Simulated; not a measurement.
# Formation energy and levels of the substitutional impurity P_C in C (Fd-3m)

Wanted: the transition levels of a substitutional impurity in C (Fd-3m), from a cell of 128 host atoms with 1 C taken out and 1 P put in.

Main program and level: unnamed code; place-levels on PBEsol runs: charge-transition levels and formation energies with image-charge correction and potential alignment at the atomic sites; PAW set soft_1.

**What experiment says.**

For C, diamond (bulk crystal), “Enhanced Electron Emission Performance and Air‐Surface Stability in ScO‐Terminated Diamond for Thermionic Energy Converters” (2024, pmc:11600692) quotes earlier work: band gap (experimental band gap used as input) 5.47 eV [Literature experimental gap used as input, no source or temperature given; indirect gap …].

This is a report of a sequence of runs, with most program output left out.

### 1. Starting point

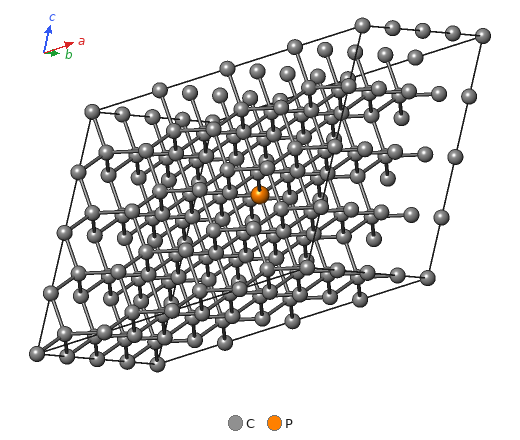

Start, viewed slightly off an axis; carbon grey, phosphorus orange. Bonds to atoms that aren't drawn are left out. Some periodic images of atoms are drawn too.

The cell holds 128 atoms: 127 C and 1 P. Cell: a = 10.052 Å, b = 10.052 Å, c = 10.052 Å, α = 60.0°, β = 60.0°, γ = 60.0°. It derives from C (space group Fd-3m). Nearest the centre at fractional (0.500, 0.500, 0.500): P85 at 0.00 Å, C86 at 1.54 Å, C54 at 1.54 Å, C78 at 1.54 Å, C84 at 1.54 Å, C53 at 2.51 Å, C55 at 2.51 Å, C83 at 2.51 Å.

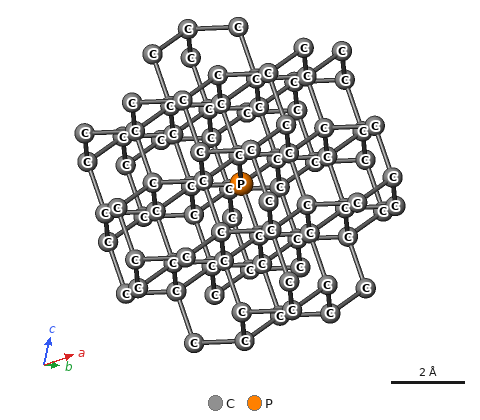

The atoms within 5 Å of the centre.

The host's dielectric constants go in as inputs: 5.87 for the electrons alone, 5.87 with the ions, from a response run on this crystal (DFPT, PBEsol) at that run's own cell.

The cell's shortest repeat is 10.1 Å.

### 2. Charge states

Levels follow from differences of total energies between charge states, each relaxed by itself.

Random displacements of about 0.05 Å break the site symmetry at the start, so that the relaxation can reach a distorted minimum if there is one. Forces are taken at one point at (¼, ¼, ¼). The cell holds 1 electron more than the neutral one, with a uniform background that keeps it neutral on the whole.

The sampling was tested on the host first: at the k-points planned (1x1x1 shifted 0.25 0.25 0.25) its energy lies 0.034 eV an atom from the dense-mesh value, so the final energies take a denser sampling.

One of the inputs; charge, spin and start change from state to state.

Input file qm1.relax/input.yaml:

```yaml
crystal:
  lattice:
    - [0.0, 1.77688093, 1.77688093]
    - [1.77688093, 0.0, 1.77688093]
    - [1.77688093, 1.77688093, 0.0]
  atoms:
    - { symbol: C, position: [0.0, 0.0, 0.0] }
    - { symbol: C, position: [0.25, 0.25, 0.25] }
  supercell: [4, 4, 4]
  defects: [{ substitution: { at: 84, symbol: P } }]
total_charge: -1
basis:
  ecutwfc: 420
  xc_grid: 2
hamiltonian:
  xc: pbesol
  pseudopotentials: { kind: paw, paw: { folder: soft_1 }, xc_functional: pbe }
kpoints:
  mp_grid: { grid: [1, 1, 1], shift: [0.25, 0.25, 0.25] }
scf:
  occupations: { method: fixed }
  max_iter: 60
output:
  forces: true
  charged_corrections: { epsilon: 5.87, static_epsilon: 5.87 }
relax:
  f_tol: 0.02
  max_steps: 80
  random_displacement: { amplitude: 0.05, seed: 505 }
checkpoint:
  write: "../qm1.relax.run"
  compress: false
  write_wavefunctions: true
  write_every: 100000
```

Command:

```
dft run input.yaml --threads 4 --pin off --max-ram 7536MiB --backend cpu --events-out ev --progress --plain --runs-dir out
```

The relaxed structure is kept and the sampling changed to a 2×2×2 shifted mesh.

The run of this state that the levels use, under PBEsol:

Input file qm1.point/input.yaml:

```yaml
crystal:
  checkpoint: "../qm1.relax.run"
  host: checkpoint
total_charge: -1
basis:
  ecutwfc: 420
  xc_grid: 2
hamiltonian:
  xc: pbesol
  pseudopotentials: { kind: paw, paw: { folder: soft_1 }, xc_functional: pbe }
kpoints:
  mp_grid: { grid: [2, 2, 2], shift: [0.5, 0.5, 0.5] }
scf:
  occupations: { method: fermi_dirac, width: 0.01 }
  max_iter: 60
output:
  forces: true
  eigenvalues: true
  charged_corrections:
    epsilon: 5.87
    static_epsilon: 5.87
    defect_position: [0.5, 0.5, 0.5]
  eigenstates: { localisation: true }
  populations: true
  band_densities: [{ bands: [v1, v1] }, { bands: [c1, c1] }]
  write_density: true
  write_potential: true
  volumetric_format: npy
  elf: true
checkpoint:
  read: "../qm1.relax.run"
  write: "../qm1.point.run"
  compress: false
  write_wavefunctions: false
  write_every: 100000
```

Relaxations under PBEsol at one point at (¼, ¼, ¼); times on 4 threads of Arm Neoverse V2, shared host:

```csv
charge,moment (μB),occupations,outcome,steps,largest displacement against the far atoms (Å),time
−1,0,fixed,converged,14,0.18,2.5 min
0,1,fixed,converged,17,0.17,6.6 min
+1,0,fixed,converged,6,0.16,66 s
−1,2,fixed,converged,12,0.18,5.1 min
```

Single points under PBEsol at a 2×2×2 shifted mesh; times on 4 threads of Arm Neoverse V2, shared host:

```csv
charge,moment (μB),occupations,outcome,time
−1,0,fermi-dirac,converged,1.7 min
0,1,fermi-dirac,converged,4 min
+1,0,fermi-dirac,converged,1.7 min
−1,2,fermi-dirac,converged,3.8 min
```

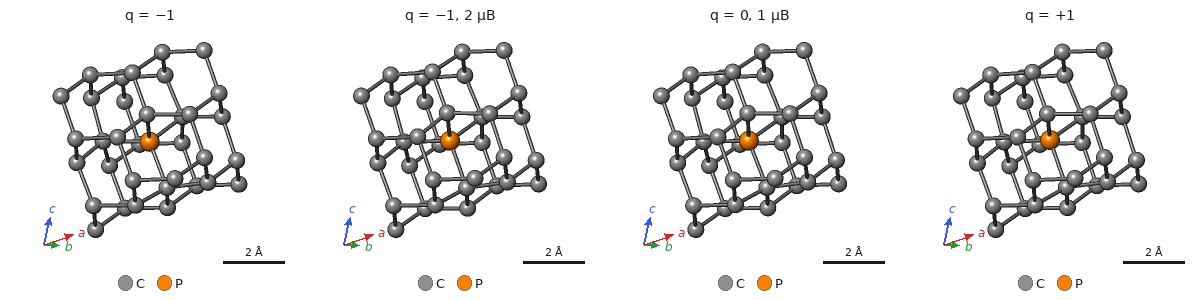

The structures near the centre after relaxation with PBEsol, by charge.

Distances (Å) from P85 to the nearest atoms after relaxation with PBEsol:

```csv
charge,moment (μB),1.,2.,3.,4.,5.,6.
−1,0,C 1.68,C 1.68,C 1.69,C 1.76,C 2.46,C 2.46
−1,2,C 1.68,C 1.68,C 1.72,C 1.72,C 2.50,C 2.50
0,1,C 1.69,C 1.69,C 1.69,C 1.73,C 2.49,C 2.49
+1,0,C 1.69,C 1.69,C 1.69,C 1.69,C 2.55,C 2.55
```

### 3. Placing the levels, PBEsol

A charged cell interacts with its images and the background, and its potential has another zero than the host's. place-levels removes the first by a point-charge model, screened by the static dielectric constant since the ions have relaxed around the charge, and the second by comparing potentials at atoms far from the defect.

The host is a run of the defect-free crystal in the same cutoffs, grids and k-points, so that basis and sampling errors cancel in part in the differences. The host is run in a cell of 2 atoms on a matching mesh. Its band edges are searched through the zone by a band path, so the gap is smaller than, or equal to, that on the mesh. Chemical potentials are energies per atom of C (diamond) and P (black phosphorus), run with the same functional and cutoff. Carbon is taken as diamond, which semilocal functionals can put about 0.1 eV an atom over graphite.

Input file levels.point.yaml:

```yaml
host:
  run: host.point.run
states: [qm1.point.run, q0_M1.point.run, qp1.point.run, qm1_M2.point.run]
geometry_from:
  qm1.point.run: qm1.relax.run
  q0_M1.point.run: q0_M1.relax.run
  qp1.point.run: qp1.relax.run
  qm1_M2.point.run: qm1_M2.relax.run
  host.point.run: host.relax.run
chemical_potentials:
  C:
    energy: -246.668769
    dataset: "<sha256 of the dataset>"
  P:
    energy: -740.035429
    dataset: "<sha256 of the dataset>"
epsilon: 5.87
static_epsilon: 5.87
vertical:
  - { from: qm1.point.run, to: qm1.point_neutral.run }
  - { from: qp1.point.run, to: qp1.point_neutral.run }
  - { from: qm1_M2.point.run, to: qm1_M2.point_neutral.run }
```

Command:

```
dft place-levels levels.point.yaml -- --threads 4 --pin off --max-ram 7536MiB
```

Elapsed: 0.56 s, on 4 threads of Arm Neoverse V2, shared host.

Levels between the charges placed, in eV above the valence top:

```csv
,gap (eV),(+1/0),(0/−1)
PBEsol,4.02,3.65,4.15
```

Corrections by state:

```csv
charge,moment (μB),image terms and alignment (eV),band filling (eV),ε used,"over the lowest of its charge, as the program ranks them, band filling apart (eV)"
+1,0.0,0.521,-,5.87,0.000
0,1.0,0.000,-,-,0.000
−1,0.0,0.093,-0.263,5.87,0.000
−1,2.0,0.077,-,5.87,0.055
```

The charged structures listed were also run neutral, and place-levels reads from each pair, by the potential or the spins, how wide the charge is by which they differ; that can be the carrier of either run.

```csv
charge,rms radius (Å),spread where it is widest against the cell (Å),wide from (Å),reading
+1,3.4,1.94,1.42,wide
−1,4.1,2.43,1.42,wide
```

The neutral runs of these pairs need not share the spin of the lowest neutral state, and very wide values only mean spread over the cell.

From the program's caveats on the states, each cut to its opening words:

- charge +1: how wide its charge is, is not read beside other atoms or cores, and a band state would take no correction
- charge −1: it parts from the run at its places by a charge that spreads by about 2.4 Å along one vector (1.4 Å or more is wide), by its potential at epsilon 5.87, taken [...]
- charge −1: a band-filling correction moves a carrier to the host's band edge, which changes its energy by -0.263 eV
- charge −1 (2 μB): it parts from the run at its places by a charge that spreads by about 2.6 Å along one vector (1.4 Å or more is wide), by its potential at epsilon 5.87, taken [...]
- charge −1 (2 μB): its moments are held at its close (magnetization.spin_locking), by a field of 0.111 eV a Bohr magneton, and its energy and levels are of the state that this [...]

Chemical potentials of the elements' reference phases, run alike. Formation energies (elemental references), with the Fermi level at the valence top and at the conduction bottom (gap 4.02 eV):

```csv
charge,at valence top (eV),at conduction bottom (eV),correction included (eV)
+1,3.05,7.07,0.52
0,6.70,6.70,0.00
−1,10.85,6.83,-0.17
```

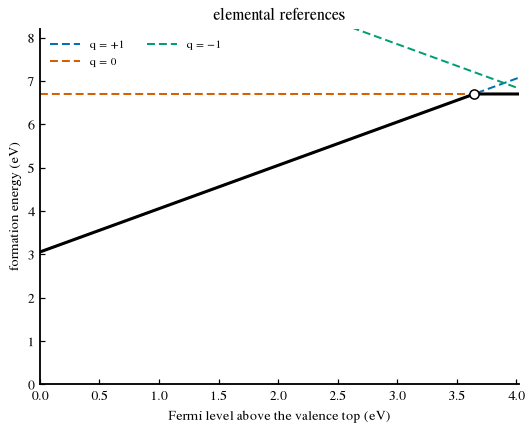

Formation energy against Fermi level; the thick line follows the lowest charge state and circles mark the transition levels.

The charge transition levels (eV, zero at the valence-band top of the host):

```csv
,conduction bottom,valence top
P_C,4.02,0.00
```

```csv
,level,energy (eV)
P_C,(+1/0),3.65
P_C,(0/−1),4.15
```

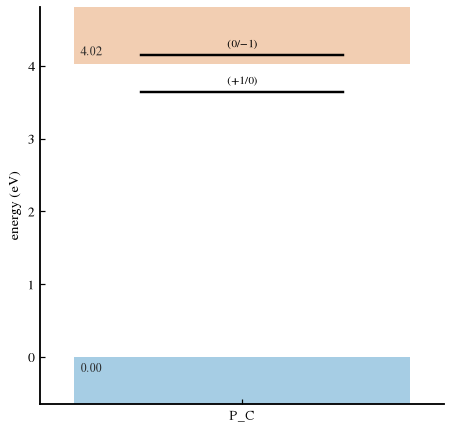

Charge transition levels. Shaded: valence and conduction bands.

### 4. Effect of the sampling

The relaxations' own energies give the levels at their sampling, for comparison.

Input file levels.relax_mesh.yaml:

```yaml
host:
  run: host.relax.run
states: [qm1.relax.run, q0_M1.relax.run, qp1.relax.run, qm1_M2.relax.run]
chemical_potentials:
  C:
    energy: -246.668769
    dataset: "<sha256 of the dataset>"
  P:
    energy: -740.035429
    dataset: "<sha256 of the dataset>"
```

Command:

```
dft place-levels levels.relax_mesh.yaml -- --threads 4 --pin off --max-ram 7536MiB
```

Wall time 0.15 s (4 threads).

Levels between neighbouring charges, in eV above the valence top:

```csv
,gap (eV),(+1/0),(0/−1)
"one point at (¼, ¼, ¼)",4.01,3.63,4.05
a 2×2×2 shifted mesh,4.02,3.65,4.15
```

Going from one point at (¼, ¼, ¼) to a 2×2×2 shifted mesh moves the levels that carry no band-filling term by up to 0.01 eV and formation energies against the elements by up to 0.09 eV; band-filling terms, which differ between samplings, are in these energies.

### 5. Results

| Item | Value |
| --- | --- |
| gap of the host | 4.02 eV (PBEsol) |
| level (plus 1/0) | 3.65 eV above the valence top |
| level (0/minus 1) | 4.15 eV above the valence top, past the conduction bottom (4.41 eV above the valence top without the band-filling term) |
| lowest of the charges placed, just above the valence top (0.02 eV) | +1 |
| lowest of the charges placed, just below the conduction bottom (0.02 eV) | 0 |
| lowest formation energy at mid-gap of the charges run, elemental references | 5.06 eV |
| standing of these levels | doubtful, see below |

What this shows: Of the charges placed (−1, 0 and +1), the lowest changes at 3.65 eV (+1/0) above the valence top, in a gap of 4.02 eV. A neutral run at a charged structure lies 0.03 eV below the neutral state placed. Unless it holds a band carrier, charge 0 isn't at its lowest here, and with that energy the steps would read (+1/0) 3.62 eV and (0/−1) 4.18 eV, which can change which charges are lowest. (+1/0) lies nearer to a band edge than the share of the finite-size correction in it (0.52 eV), and that correction holds for a localised charge alone. Charges above +1 were not placed, so these runs say nothing of levels that involve them. States placed: +1 at 0 μB; 0 at 1 μB; −1 at 0 μB and 2 μB. Other spin states or structures, where not listed, weren't placed. The program finds carriers beyond a band edge of the host and adds a band-filling term at charge −1 (-0.26 eV); steps to such a charge show no bound level, and a defect level inside a band would be read the same way. P is taken at its element; compounds, which aren't counted here, bound the chemical potentials and would shift these formation energies. Going from one point at (¼, ¼, ¼) to a 2×2×2 shifted mesh moves the levels that carry no band-filling term by up to 0.01 eV and formation energies against the elements by up to 0.09 eV; band-filling terms, which differ between samplings, are in these energies. Limits: PBEsol makes the gap too small and tends to spread out bound carriers; force components of up to 1.51 eV/Å remain in a run at the final settings.

Computed beside measured:

| quantity | measured | PBEsol |
| --- | --- | --- |
| band gap (least gap of the host) (eV) | 5.47 | 4.02 (-1.45 eV) |

Measured values from pmc:11600692 (2024).

How well it matches: The band gap is off by -1.45 eV: a clear miss. Local and semilocal functionals usually give gaps below the measured ones. Zero-point and thermal motion shift the measured gap.

[Logs are printed without paths, hosts, clocks, repeated set-up lines and the standing remarks that a program may print on its own settings, such as how far it seeks lower states.]

[Hosts, paths, dates, database ids (printed as entryN), source tags and the programs' standing remarks are cut or masked in the printed files.]

[Where a table of states has a column of steps, it counts the stored structures, which are thinned; the runs took as many ionic steps or more.]

[A defect's name tells the site on which it was built; relaxed atoms can leave that site.]

[For some hosts the program warned that the k-mesh of the response run may be too coarse for force constants and the static dielectric constant; such warnings are not shown here.]
